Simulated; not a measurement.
**Collinear magnetic orders of EuSi2Rh2**

Wanted: the moments of EuSi2Rh2 and the energy of each order that was tried.

Method: PBE with U = 6 eV on Eu f; plane-wave spin-polarised DFT, collinear, PAW, self-consistent single point; PAW set soft_1.

### 1. Starting point

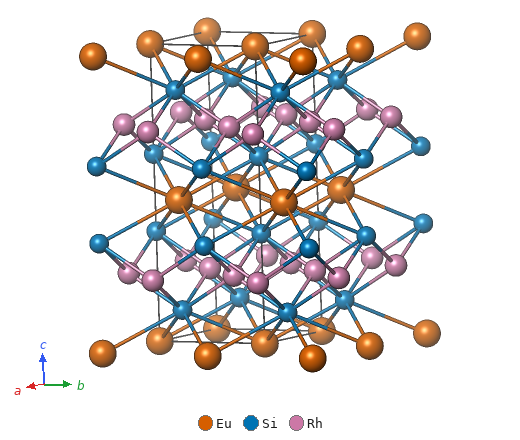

Start, viewed slightly off an axis; europium orange, silicon blue, rhodium pink. 2×2×1 cells are drawn. This picture shows the conventional cell, with its axes. Some periodic images of atoms are drawn too.

### 2. Order 1, typed as ferro +

The density is converged from the given moments; the state reached depends on that start.

All moments start parallel, the simplest order.

Input file input.yaml:

```yaml
crystal:
  lattice:
    - [-2.0487436857, 2.0487436857, 5.1187180252]
    - [2.0487436857, -2.0487436857, 5.1187180252]
    - [2.0487436857, 2.0487436857, -5.1187180252]
  atoms:
    - { symbol: Eu, position: [0.0, 0.0, 0.0], spin: 7.0 }
    - { symbol: Si, position: [0.62977701, 0.62977701, 0.0] }
    - { symbol: Si, position: [0.37022299, 0.37022299, 0.0] }
    - { symbol: Rh, position: [0.75, 0.25, 0.5] }
    - { symbol: Rh, position: [0.25, 0.75, 0.5] }
magnetization:
  spin_polarized: true
kpoints:
  mp_grid: { grid: [10, 10, 10] }
hamiltonian:
  xc: pbe
  hubbard:
    sites: [{ species: Eu, l: f, u_eff: 6.0 }]
    projectors: ortho-atomic
  pseudopotentials: { kind: paw, paw: { folder: soft_1 } }
scf:
  occupations: { method: fermi_dirac, width: 0.05 }
  lower_state_search: "off"
checkpoint:
  write: ground.run
  compress: false
  write_wavefunctions: false
  write_every: 100000
```

Run with:

```sh
> dft run input.yaml --threads 4 --pin off --max-ram 8192MiB --backend cpu --events-out ev --progress --plain --runs-dir out
```

Numbers of over 12 decimals in the logs are rounded to 6 here.

What it wrote:

```text
basis.fft_grid_basis auto: the FFT boxes are laid along the combinations [[1, 0, 1], [0, 1, 1], [0, 0, 1]] of the cell's own vectors, 4.097, 4.097 and 5.882 Å long. The dense box has 30×30×40 points. Along the cell's own vectors, as sized, it would have 40×40×40, 1.78 times as many. Of the 16 symmetry operations that the crystal satisfies within crystal.symmetry.tolerance (time reversal apart; of a slab, those that k [...]
Engine: dft, aarch64-unknown-linux-gnu
Pseudopotentials: kind: paw
Pseudopotential: Eu, paw, valence charge 17, recommended cutoff 420 eV (normal), soft_1/Eu.paw
Pseudopotential: Si, paw, valence charge 4, recommended cutoff 420 eV (normal), soft_1/Si.paw
Pseudopotential: Rh, paw, valence charge 17, recommended cutoff 420 eV (normal), soft_1/Rh.paw
Functional definition: PBE
  parameter kappa = 0.804
  parameter beta = 0.066725
  exchange = pbe_x(kappa = kappa, mu = beta*pi^2/3)
  correlation = pbe_c(beta = beta)
Crystal: 5 atoms, lattice volume = 85.940 Å³
Basis set: ecut = 420 eV, 1677 PW (Γ), FFT grids on a1+a3, a2+a3, a3
Bands: 40, of which v1, the nominal top of the filled ones, is band 30 counted from 1 (29 counted from 0)
Symmetry: 16 space group operations
Space group: I4/mmm (ITA 139), of the structure as read, at distance tolerance 4.4e-5 Å
Magnetic group: BNS 139.531 (UNI 1191), of the structure as read, at distance tolerance 4.4e-5 Å
k-points: 102 of 1000
Non-local potential: Eu, projectors of the file, l = 0: 3, l = 1: 2, l = 2: 2, l = 3: 3
Non-local potential: Si, projectors of the file, l = 0: 2, l = 1: 2, l = 2: 1
Non-local potential: Rh, projectors of the file, l = 0: 3, l = 1: 2, l = 2: 2, l = 3: 1
PAW form: soft (Blöchl's): semilocal exchange-correlation on the pseudo side does not see the compensation charge
PAW one-centre angular grid: Eu, 590 points (default); XC on 64 Gauss nodes
PAW one-centre angular grid: Si, 110 points (default); XC on 64 Gauss nodes
PAW one-centre angular grid: Rh, 590 points (default); XC on 64 Gauss nodes
Initial density: superposition of atomic densities (chi_scale 0.1, normalization cell)
Starting moments: Σ|m| = 7 μB on 1 of 5 sites
Initial wavefunctions: pseudopotential atomic-orbital guess
Functional: x = pbe(κ = 0.804, μ = 0.219515), c = pbe(β = 0.066725)
SCF iter   1: F=—  HF=-22848.554661 eV  |F-HF|=—  |Δ(HF+E_count)|=         —  Δρ=2.02e-1 (↑2.02e-1 ↓1.54e-1)  dr2=1.27e1  dr2_m=2.30e1  M=7.387 μB ∫|m|=7.639 μB  β_m=1.00  ethr=3.10e-3  ⟨swp⟩=6.9  Hψ=33281  notcnv=0  defer=7
preconditioner: auto → Kerker (q_TF=auto, 2.563 Å⁻¹)  [metal: Δε(μ)=0.012 eV  Ē_g=9.690 eV  σ=0.050 eV  W_gap=0.06  n_scr=32 (ndim 8)  ℏωp=25.6 eV  f_vac=0.000  D(μ)=1.77/eV (n_scr^D=10)]
spin=Collinear: Kerker preconditioning applied to the charge; magnetization (m = ρ↑ − ρ↓) channel mixes plain (no charge-response kernel on spin).
SCF iter   2: F=—  HF=-22841.475162 eV  |F-HF|=—  |Δ(HF+E_count)|=    7.08e0  Δρ=3.67e-2 (↑3.67e-2 ↓2.26e-2)  dr2=1.49e0  dr2_m=3.59e-1  M=7.192 μB ∫|m|=7.371 μB  β_m=1.00  ethr=3.10e-3  ⟨swp⟩=3.5  Hψ=19556  notcnv=0  defer=688
SCF iter   3: F=—  HF=-22843.525144 eV  |F-HF|=—  |Δ(HF+E_count)|=    2.05e0  Δρ=1.34e-2 (↑1.34e-2 ↓9.21e-3)  dr2=3.44e-1  dr2_m=1.30e-2  M=7.130 μB ∫|m|=7.255 μB  β_m=1.00  ethr=2.53e-3  ⟨swp⟩=3.6  Hψ=14163  notcnv=0  defer=676
SCF iter   4: F=—  HF=-22845.994961 eV  |F-HF|=—  |Δ(HF+E_count)|=    2.47e0  Δρ=7.40e-3 (↑7.40e-3 ↓3.35e-3)  dr2=3.03e-2  dr2_m=1.55e-2  M=7.088 μB ∫|m|=7.190 μB  β_m=0.30  ethr=5.83e-4  ⟨swp⟩=3.5  Hψ=16177  notcnv=0  defer=579
SCF iter   5: F=—  HF=-22847.572185 eV  |F-HF|=—  |Δ(HF+E_count)|=    1.58e0  Δρ=4.38e-3 (↑3.03e-3 ↓4.38e-3)  dr2=1.31e-2  dr2_m=7.98e-3  M=7.093 μB ∫|m|=7.195 μB  β_m=1.00  ethr=5.14e-5  ⟨swp⟩=2.6  Hψ=15987  notcnv=0  defer=578
SCF iter   6: F=—  HF=-22848.244099 eV  |F-HF|=—  |Δ(HF+E_count)|=   6.72e-1  Δρ=5.60e-3 (↑5.60e-3 ↓1.56e-3)  dr2=2.17e-2  dr2_m=8.00e-3  M=7.072 μB ∫|m|=7.163 μB  β_m=0.30  ethr=2.21e-5  ⟨swp⟩=2.7  Hψ=14307  notcnv=0  defer=578
SCF iter   7: F=—  HF=-22848.587251 eV  |F-HF|=—  |Δ(HF+E_count)|=   3.43e-1  Δρ=3.31e-3 (↑3.31e-3 ↓1.48e-3)  dr2=5.36e-3  dr2_m=4.25e-3  M=7.075 μB ∫|m|=7.168 μB  β_m=0.30  ethr=2.21e-5  ⟨swp⟩=2.2  Hψ=14388  notcnv=0  defer=577
SCF iter   8: F=—  HF=-22848.729241 eV  |F-HF|=—  |Δ(HF+E_count)|=   1.42e-1  Δρ=1.62e-3 (↑6.27e-4 ↓1.62e-3)  dr2=8.26e-4  dr2_m=8.82e-4  M=7.084 μB ∫|m|=7.178 μB  β_m=1.00  ethr=9.08e-6  ⟨swp⟩=2.5  Hψ=14678  notcnv=0  defer=574
SCF iter   9: F=—  HF=-22848.808791 eV  |F-HF|=—  |Δ(HF+E_count)|=   7.96e-2  Δρ=9.42e-4 (↑9.42e-4 ↓5.72e-4)  dr2=1.38e-3  dr2_m=6.74e-5  M=7.086 μB ∫|m|=7.180 μB  β_m=1.00  ethr=1.40e-6  ⟨swp⟩=2.5  Hψ=12865  notcnv=0  defer=574
SCF iter  10: F=—  HF=-22848.838251 eV  |F-HF|=—  |Δ(HF+E_count)|=   2.95e-2  Δρ=3.98e-4 (↑3.98e-4 ↓2.04e-4)  dr2=2.80e-5  dr2_m=7.08e-5  M=7.082 μB ∫|m|=7.175 μB  β_m=0.30  ethr=1.40e-6  ⟨swp⟩=2.1  Hψ=13142  notcnv=0  defer=572
SCF iter  11: F=—  HF=-22848.852065 eV  |F-HF|=—  |Δ(HF+E_count)|=   1.38e-2  Δρ=2.45e-4 (↑1.06e-4 ↓2.45e-4)  dr2=3.04e-5  dr2_m=2.17e-5  M=7.083 μB ∫|m|=7.176 μB  β_m=1.00  ethr=4.74e-8  ⟨swp⟩=2.9  Hψ=13726  notcnv=0  defer=572
SCF iter  12: F=—  HF=-22848.859609 eV  |F-HF|=—  |Δ(HF+E_count)|=   7.54e-3  Δρ=1.38e-4 (↑1.38e-4 ↓1.13e-4)  dr2=5.05e-5  dr2_m=1.10e-6  M=7.083 μB ∫|m|=7.176 μB  β_m=0.30  ethr=4.74e-8  ⟨swp⟩=2.5  Hψ=12645  notcnv=0  defer=573
Mixer restart at iter 12: flushing history
spin-set hold released at iteration 12 (settled: charge residual and site-moment steps within their bounds): the magnetisation degrees of freedom join the quasi-Newton model from the next iteration; the mixer history was flushed
SCF iter  13: F=—  HF=-22848.862892 eV  |F-HF|=—  |Δ(HF+E_count)|=   3.28e-3  Δρ=1.33e-4 (↑4.65e-5 ↓1.33e-4)  dr2=1.77e-5  dr2_m=4.05e-6  M=7.083 μB ∫|m|=7.175 μB  β_m=0.63  ethr=4.74e-8  ⟨swp⟩=2.0  Hψ=11794  notcnv=0  defer=573
SCF iter  14: F=—  HF=-22848.866241 eV  |F-HF|=—  |Δ(HF+E_count)|=   3.35e-3  Δρ=8.37e-5 (↑8.37e-5 ↓7.30e-5)  dr2=8.17e-7  dr2_m=4.70e-6  M=7.082 μB ∫|m|=7.174 μB  β_m=0.80  ethr=3.01e-8  ⟨swp⟩=3.0  Hψ=14275  notcnv=0  defer=573
SCF iter  15: F=—  HF=-22848.866252 eV  |F-HF|=—  |Δ(HF+E_count)|=   1.03e-5  Δρ=1.14e-4 (↑1.14e-4 ↓2.04e-5)  dr2=1.13e-5  dr2_m=2.79e-6  M=7.082 μB ∫|m|=7.173 μB  β_m=0.80  ethr=1.38e-9  ⟨swp⟩=3.0  Hψ=16860  notcnv=0  defer=573
SCF iter  16: F=—  HF=-22848.866250 eV  |F-HF|=—  |Δ(HF+E_count)|=   1.95e-6  Δρ=3.25e-5 (↑3.25e-5 ↓8.82e-6)  dr2=1.05e-6  dr2_m=1.68e-7  M=7.083 μB ∫|m|=7.174 μB  β_m=0.68  ethr=1.38e-9  ⟨swp⟩=2.7  Hψ=14179  notcnv=0  defer=572
SCF iter  17: F=—  HF=-22848.866249 eV  |F-HF|=—  |Δ(HF+E_count)|=   6.11e-7  Δρ=9.67e-6 (↑9.67e-6 ↓5.55e-6)  dr2=1.54e-7  dr2_m=1.38e-8  M=7.082 μB ∫|m|=7.174 μB  β_m=0.78  ethr=1.38e-9  ⟨swp⟩=2.0  Hψ=10494  notcnv=0  defer=572
SCF iter  18: F=-22848.866249 eV  HF=-22848.866249 eV  |F-HF|=7.81e-9  |Δ(HF+E_count)|=   2.70e-8  Δρ=4.38e-6 (↑4.38e-6 ↓1.25e-6)  dr2=1.35e-8  dr2_m=3.99e-9  M=7.082 μB ∫|m|=7.174 μB  ethr=1.69e-10  ⟨swp⟩=11.9  Hψ=33469  notcnv=0
SCF 1 converged in 18 iterations: F = -22848.866249 eV  dr2 = 1.35e-8
  greatest PAW one-centre occupation: 1.000 electrons in one spin orbital (limit 2), on the Eu atom at site 0 (counted from 0), in its partial waves of l = 0
SCF converged after 18 iterations
Magnetization: 7.0824 μB (33.0412 up, 25.9588 down)
Absolute magnetization: 7.1742 μB (∫|ρ↑−ρ↓|, with the PAW one-centre terms)
Spin contamination: 0.0429 ħ² per cell (⟨S²⟩ above its minimum at these occupations)
Per-site moments (μB) at R_I (Å): [(6.876700, 1.314823), (-0.00492776, 0.985880), (-0.00492776, 0.985880), (-0.010532, 0.985880), (-0.010532, 0.985880)]
Free energy (F): -22848.866249 eV
Harris-Foulkes:  -22848.866249 eV  (|F-HF|=7.81e-9)
Internal energy: -22848.852783 eV  (E = F + TS)
E sigma→0 (E₀):  -22848.859516 eV
Entropy (-TS):   -0.013466 eV (-2.693 meV/atom)
Fermi energy:    14.939080 eV
--- Per-component energies (eV) ---
  E_band       = -295.029343
  E_kinetic    = 1459.569921
  E_local      = -6499.195601  (includes V_loc(G=0)·N_el)
  E_nonlocal   = 1317.125908
  E_hartree    = 2579.296778
  E_xc         = -668.203242
  E_vxc        = -779.938403  (∫ρ·V_xc dr)
  E_hubbard    = 0.314134  (on-site DFT+U / exact-exchange correction)
  E_vhub       = -20.136947  (the Hubbard potential's part of the band-sum identity)
  E_paw        = -14696.978588  (= ΣΔE_a)
  E_vpaw       = -931.039362  (= ΣTr[D̂ρ^β])
  E_aug_tail   = 0.000518  (compensation charges beyond the density's cutoff)
  E_ewald      = -6340.782610
  E_smearing   = -0.013466  (= −TS)
  E_closure    = 0.000000  (closes the sum)
  Σ components = -22848.866249   (vs F -22848.866249, Δ=0.00e0)
Occupation matrices written to <dir>
```

The job ended after 23 s (4 threads of Arm Neoverse V1, shared host; peak memory 0.85 GiB).

Site moment by atom:

```csv
atom,site moment (μB)
Eu1,6.88
Si2,0.00
Si3,0.00
Rh4,-0.01
Rh5,-0.01
```

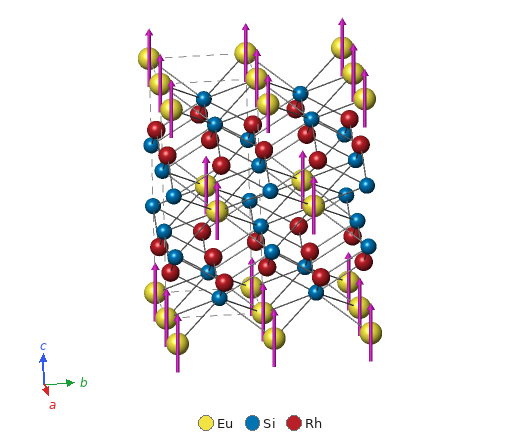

Site moment as arrows, the longest 6.88 μB. Up and down stand for the sign. Arrows give size and sign along the axis of quantisation, drawn up and down the page. 2×2×1 conventional cells are drawn. Some periodic images of atoms are drawn too.

The run ends ferromagnetic, with moments up to 6.88 μB.

### 3. Run 2 (antiferro q=(0,0,1/2) +−)

Wavevectors q are in fractions of the reciprocal vectors of the first cell as typed.

Opposed moments come next; the k mesh has the same density, so that energies compare.

The cell is doubled to 10 atoms to hold this order.

input.yaml, the sections that differ from step 2:

```yaml
crystal:
  lattice:
    - [-2.0487436857, 2.0487436857, 5.1187180252]
    - [2.0487436857, -2.0487436857, 5.1187180252]
    - [4.0974873714, 4.0974873714, -10.2374360504]
  atoms:
    - { symbol: Eu, position: [0.0, 0.0, 0.0], spin: 7.0 }
    - { symbol: Eu, position: [0.0, 0.0, 0.5], spin: -7.0 }
    - { symbol: Si, position: [0.62977701, 0.62977701, 0.0] }
    - { symbol: Si, position: [0.62977701, 0.62977701, 0.5] }
    - { symbol: Si, position: [0.37022299, 0.37022299, 0.0] }
    - { symbol: Si, position: [0.37022299, 0.37022299, 0.5] }
    - { symbol: Rh, position: [0.75, 0.25, 0.25] }
    - { symbol: Rh, position: [0.75, 0.25, 0.75] }
    - { symbol: Rh, position: [0.25, 0.75, 0.25] }
    - { symbol: Rh, position: [0.25, 0.75, 0.75] }
kpoints:
  mp_grid: { grid: [10, 10, 5] }
# magnetization, hamiltonian, scf, checkpoint: as in step 2
```

What it wrote:

```text
[...]
Crystal: 10 atoms, lattice volume = 171.880 Å³
Basis set: ecut = 420 eV, 3375 PW (Γ), FFT grids on a1+a2+a3, a2, −a1+a2
Bands: 80, of which v1, the nominal top of the filled ones, is band 59 counted from 1 (58 counted from 0)
Symmetry: 8 space group operations
[...]
k-points: 93 of 500
[...]
Starting moments: Σ|m| = 14 μB on 2 of 10 sites
Starting magnetic order: antiferromagnet; a translation exchanges its spin sublattices: spin-degenerate at every k-point
[...]
SCF iter   1: F=—  HF=-45697.160728 eV  |F-HF|=—  |Δ(HF+E_count)|=         —  Δρ=1.80e-1 (↑1.80e-1 ↓1.80e-1)  dr2=2.57e1  dr2_m=4.61e1  M=0.000 μB ∫|m|=14.936 μB  β_m=1.00  ethr=3.10e-3  ⟨swp⟩=6.5  Hψ=30710  notcnv=0  defer=93
[...]
SCF iter   5: F=—  HF=-45695.148012 eV  |F-HF|=—  |Δ(HF+E_count)|=    3.41e0  Δρ=4.07e-3 (↑4.07e-3 ↓4.07e-3)  dr2=2.17e-2  dr2_m=2.04e-2  M=0.000 μB ∫|m|=14.292 μB  β_m=0.30  ethr=7.40e-5  ⟨swp⟩=2.7  Hψ=13776  notcnv=0  defer=1057
[...]
spin-set hold released at iteration 5 (site moments contracting): the magnetisation degrees of freedom join the quasi-Newton model from the next iteration; the mixer history was flushed
SCF iter   6: F=—  HF=-45696.295200 eV  |F-HF|=—  |Δ(HF+E_count)|=    1.15e0  Δρ=3.75e-3 (↑3.75e-3 ↓3.75e-3)  dr2=1.52e-2  dr2_m=1.88e-2  M=0.000 μB ∫|m|=14.284 μB  β_m=0.64  ethr=1.83e-5  ⟨swp⟩=2.8  Hψ=11698  notcnv=0  defer=1057
[...]
SCF iter  14: F=-45697.729712 eV  HF=-45697.729712 eV  |F-HF|=3.99e-9  |Δ(HF+E_count)|=   1.24e-7  Δρ=1.41e-6 (↑1.41e-6 ↓1.41e-6)  dr2=1.12e-8  dr2_m=1.32e-9  M=0.000 μB ∫|m|=14.272 μB  ethr=8.47e-11  ⟨swp⟩=14.7  Hψ=43221  notcnv=0
SCF 1 converged in 14 iterations: F = -45697.729712 eV  dr2 = 1.12e-8
[...]
SCF converged after 14 iterations
Magnetization: 0.0000 μB (59.0000 up, 59.0000 down)
Absolute magnetization: 14.2835 μB (∫|ρ↑−ρ↓|, with the PAW one-centre terms)
[...]
Per-site moments (μB) at R_I (Å): [(6.869343, 1.314823), (-6.869343, 1.314823), (-0.00254679, 0.985880), (0.00254679, 0.985880), (-0.00254679, 0.985880), (0.00254679, 0.985880), (-2.2398361445236653e-16, 0.985880), (1.1896684476605594e-16, 0.985880), (1.6537587827799656e-16, 0.985880), (-1.397716376112174e-16, 0.985880)]
Free energy (F): -45697.729712 eV
[...]
Internal energy: -45697.701787 eV  (E = F + TS)
E sigma→0 (E₀):  -45697.715749 eV
Entropy (-TS):   -0.027926 eV (-2.793 meV/atom)
Fermi energy:    14.935937 eV
[...]
Occupation matrices written to <dir>
```

It took 41 s on 4 threads; peak memory 2.1 GiB; 2.7 min of CPU time.

Site moment by atom:

```
atom  site moment (μB)
 Eu1              6.87
 Eu2             -6.87
 Si3              0.00
 Si4              0.00
 Si5              0.00
 Si6              0.00
 Rh7              0.00
 Rh8              0.00
 Rh9              0.00
Rh10              0.00
```

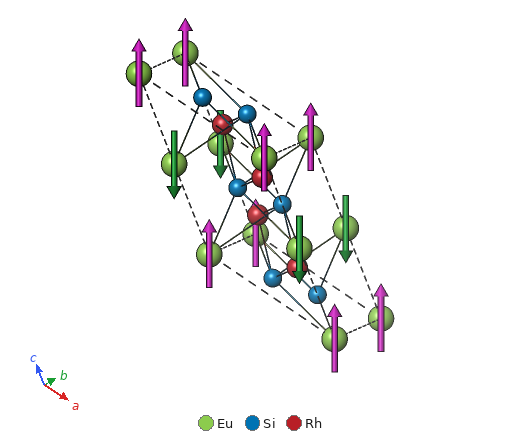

Site moment as arrows, the longest 6.87 μB. Up and down stand for the sign. Arrows give size and sign along the axis of quantisation, drawn up and down the page. The two directions have two colours. Bonds to atoms that aren't drawn are left out. Some periodic images of atoms are drawn too.

The run ends antiferromagnetic, with moments up to 6.87 μB, 0.279 meV an atom above the first run in free energy.

### 4. Start 3: antiferro q=(0,1/2,0) +−

A self-consistent run from these starting moments shows which magnetic state they lead to.

The cell is doubled to 10 atoms to hold this order.

This run holds the same structure in another cell (b 5.882 → 11.764 Å, c 11.764 → 5.882 Å).

input.yaml, the sections that differ from step 3:

```yaml
crystal:
  lattice:
    - [-2.0487436857, 2.0487436857, 5.1187180252]
    - [4.0974873714, -4.0974873714, 10.2374360504]
    - [2.0487436857, 2.0487436857, -5.1187180252]
  atoms:
    - { symbol: Eu, position: [0.0, 0.0, 0.0], spin: 7.0 }
    - { symbol: Eu, position: [0.0, 0.5, 0.0], spin: -7.0 }
    - { symbol: Si, position: [0.62977701, 0.314888505, 0.0] }
    - { symbol: Si, position: [0.62977701, 0.814888505, 0.0] }
    - { symbol: Si, position: [0.37022299, 0.185111495, 0.0] }
    - { symbol: Si, position: [0.37022299, 0.685111495, 0.0] }
    - { symbol: Rh, position: [0.75, 0.125, 0.5] }
    - { symbol: Rh, position: [0.75, 0.625, 0.5] }
    - { symbol: Rh, position: [0.25, 0.375, 0.5] }
    - { symbol: Rh, position: [0.25, 0.875, 0.5] }
kpoints:
  mp_grid: { grid: [10, 5, 10] }
# magnetization, hamiltonian, scf, checkpoint: as in step 3
```

What it wrote:

```text
[...]
Crystal: 10 atoms, lattice volume = 171.880 Å³
Basis set: ecut = 420 eV, 3359 PW (Γ), FFT grids on a1+a3, a2+2a3, a3
Bands: 80, of which v1, the nominal top of the filled ones, is band 59 counted from 1 (58 counted from 0)
Symmetry: 4 space group operations
[...]
k-points: 141 of 500
[...]
Starting moments: Σ|m| = 14 μB on 2 of 10 sites
[...]
Free energy (F): -45697.722324 eV
[...]
Internal energy: -45697.695055 eV  (E = F + TS)
E sigma→0 (E₀):  -45697.708690 eV
Entropy (-TS):   -0.027269 eV (-2.727 meV/atom)
Fermi energy:    14.943444 eV
[...]
Occupation matrices written to <dir>
[key lines of the parts left out:]
SCF converged after 14 iterations
Magnetization: 0.0000 μB (59.0000 up, 59.0000 down)
```

Run time: 65 s. Hardware: 4 threads; peak memory 2.9 GiB; 4.2 min of CPU time.

(Continued in part 2 of 2.)

[Logs and program files are shortened in this print: banners, set-up blocks, solver, clock and traceback lines can be left out without a mark of their own.]

[Logs are printed without paths, hosts, clocks, repeated set-up lines and the standing remarks that a program may print on its own settings, such as how far it seeks lower states.]

[Hosts, paths, dates, database ids (printed as entryN), source tags and the programs' standing remarks are cut or masked in the printed files.]

[Where a cell is said to come from a database of computed structures, the database is the Materials Project.]
